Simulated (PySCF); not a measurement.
# AlH2Br: single-point calculation

AlH2Br, computed with wB97X-V/STO-6G, RKS (PySCF 2.14.0).

The geometry comes from this level: GFN2-xTB.

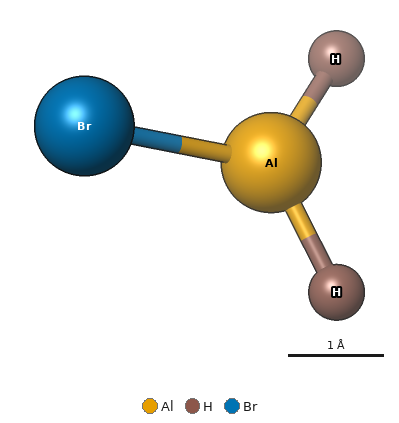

The structure as given in the input (ball-and-stick view, seen at a tilt). Sticks mark near contacts. Bond lengths as drawn: Al–Br 2.24 Å and Al–H 1.53 Å.

The input (job.py)
```python
# AlH2Br
from pyscf import gto, dft

system = gto.M(
    atom='''
Al     0.085960     0.143320     0.001240
H      1.619870     0.141230     0.011920
H     -0.640600     1.494120    -0.021230
Br    -1.065230    -1.778670     0.008060
''',
    verbose=4,
    max_memory=1860,
    spin=0,
    basis='sto-6g',
)

calc0 = dft.RKS(system)
calc0.xc = 'wb97x-v'
calc0.nlcgrids.level = 1
calc0.conv_tol = 1e-10
calc0.grids.level = 5
calc0.kernel()
if not calc0.converged:
    calc0 = calc0.newton().run(calc0.mo_coeff, calc0.mo_occ)

energy = calc0.e_tot
print('E(%s) = %.9f' % ('WB97X-V', energy))
```

Run as:
```bash
OMP_NUM_THREADS=1 python job.py
```

What the program printed
```
PySCF version 2.14.0

[INPUT] num. atoms = 4
[INPUT] num. electrons = 50
[INPUT] charge = 0
[INPUT] spin (= nelec alpha-beta = 2S) = 0
[INPUT] symmetry False subgroup None
[INPUT] Mole.unit = angstrom
[INPUT] Symbol           X                Y                Z      unit          X                Y                Z       unit  Magmom
[INPUT]  1 Al     0.085960000000   0.143320000000   0.001240000000 AA    0.162440857668   0.270835548173   0.002343260394 Bohr   0.0
[INPUT]  2 H      1.619870000000   0.141230000000   0.011920000000 AA    3.061110657399   0.266886020572   0.022525535405 Bohr   0.0
[INPUT]  3 H     -0.640600000000   1.494120000000  -0.021230000000 AA   -1.210558555396   2.823477597235  -0.040118885625 Bohr   0.0
[INPUT]  4 Br    -1.065230000000  -1.778670000000   0.008060000000 AA   -2.012992959670  -3.361199165980   0.015231192564 Bohr   0.0

nuclear repulsion = 127.863678894717
number of shells = 15
number of NR pGTOs = 174
number of NR cGTOs = 29
basis = sto-6g
ecp = {}

******** <class 'pyscf.dft.rks.RKS'> ********
method = RKS
initial guess = minao
damping factor = 0
level_shift factor = 0
DIIS = <class 'pyscf.scf.diis.CDIIS'>
diis_start_cycle = 1
diis_space = 8
diis_damp = 0
SCF conv_tol = 1e-10
SCF conv_tol_grad = None
SCF max_cycles = 50
direct_scf = True
direct_scf_tol = 1e-13
XC library pyscf.dft.libxc version 7.0.0
    S. Lehtola, C. Steigemann, M. J.T. Oliveira, and M. A.L. Marques.,  SoftwareX 7, 1–5 (2018)
XC functionals = wb97x-v
    N. Mardirossian and M. Head-Gordon.,  Phys. Chem. Chem. Phys. 16, 9904-9924 (2014)
radial grids:
    Treutler-Ahlrichs [JCP 102, 346 (1995); DOI:10.1063/1.469408] (M4) radial grids

becke partition: Becke, JCP 88, 2547 (1988); DOI:10.1063/1.454033
pruning grids: <function nwchem_prune>
grids dens level: 5
symmetrized grids: False
atomic radii adjust function: <function treutler_atomic_radii_adjust>
** Following is NLC and NLC Grids **
NLC functional = wb97x-v
radial grids:
    Treutler-Ahlrichs [JCP 102, 346 (1995); DOI:10.1063/1.469408] (M4) radial grids

becke partition: Becke, JCP 88, 2547 (1988); DOI:10.1063/1.454033
pruning grids: <function nwchem_prune>
grids dens level: 1
symmetrized grids: False
atomic radii adjust function: <function treutler_atomic_radii_adjust>
small_rho_cutoff = 0
Set gradient conv threshold to 1e-05
Initial guess from minao.
tot grids = 134864
tot grids = 18632
init E= -2800.36140335133
  HOMO = -0.412643006717289  LUMO = 0.0231999387573645  gap/eV = 11.85989
cycle= 1 E= -2803.50443110883  delta_E= -3.14  |g|= 0.313  |ddm|= 1.96
  HOMO = -0.204336848160979  LUMO = 0.159368810366491  gap/eV = 9.89694
cycle= 2 E= -2803.56419560601  delta_E= -0.0598  |g|= 0.0838  |ddm|= 0.95
  HOMO = -0.258327655224628  LUMO = 0.217890012282905  gap/eV = 12.95854
cycle= 3 E= -2803.5664739316  delta_E= -0.00228  |g|= 0.0122  |ddm|= 0.139
  HOMO = -0.265463365759382  LUMO = 0.218622552651038  gap/eV = 13.17265
cycle= 4 E= -2803.56657870457  delta_E= -0.000105  |g|= 0.00234  |ddm|= 0.0317
  HOMO = -0.264714974085711  LUMO = 0.218442779745472  gap/eV = 13.14739
cycle= 5 E= -2803.56658432333  delta_E= -5.62e-06  |g|= 0.000282  |ddm|= 0.009
  HOMO = -0.264631456368689  LUMO = 0.218427279909099  gap/eV = 13.14470
cycle= 6 E= -2803.56658444057  delta_E= -1.17e-07  |g|= 4.85e-05  |ddm|= 0.00135
  HOMO = -0.2646359928097  LUMO = 0.218432851311257  gap/eV = 13.14497
cycle= 7 E= -2803.56658444393  delta_E= -3.36e-09  |g|= 2.55e-06  |ddm|= 0.000254
  HOMO = -0.264635230677332  LUMO = 0.218432505466559  gap/eV = 13.14494
cycle= 8 E= -2803.56658444394  delta_E= -1.23e-11  |g|= 1.87e-07  |ddm|= 9.13e-06
  HOMO = -0.264635258822613  LUMO = 0.218432436682261  gap/eV = 13.14494
Extra cycle  E= -2803.56658444394  delta_E= 1.36e-12  |g|= 5.34e-08  |ddm|= 4.7e-07
converged SCF energy = -2803.56658444394
E(WB97X-V) = -2803.566584444
```

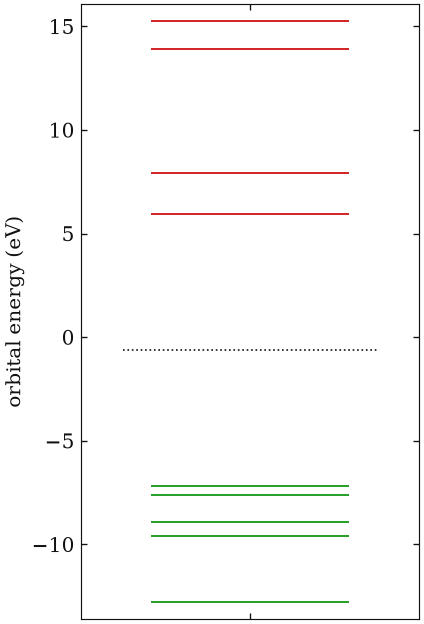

Orbital energies near the frontier; the dotted line parts filled from empty levels, and levels within 0.02 eV of each other stand side by side. Highest filled −7.20 eV, lowest empty 5.94 eV, 13.14 eV apart.

Summary

- outcome: converged
- total energy: −2803.566584 hartree
- basis functions: 29
- HOMO: −7.20 eV
- LUMO: 5.94 eV
- dipole moment: 2.08 D
- hardware: 1 thread of Arm Neoverse V1, 24 GiB of memory available, shared host
- wall time: 23 s
- peak memory: 0.24 GiB
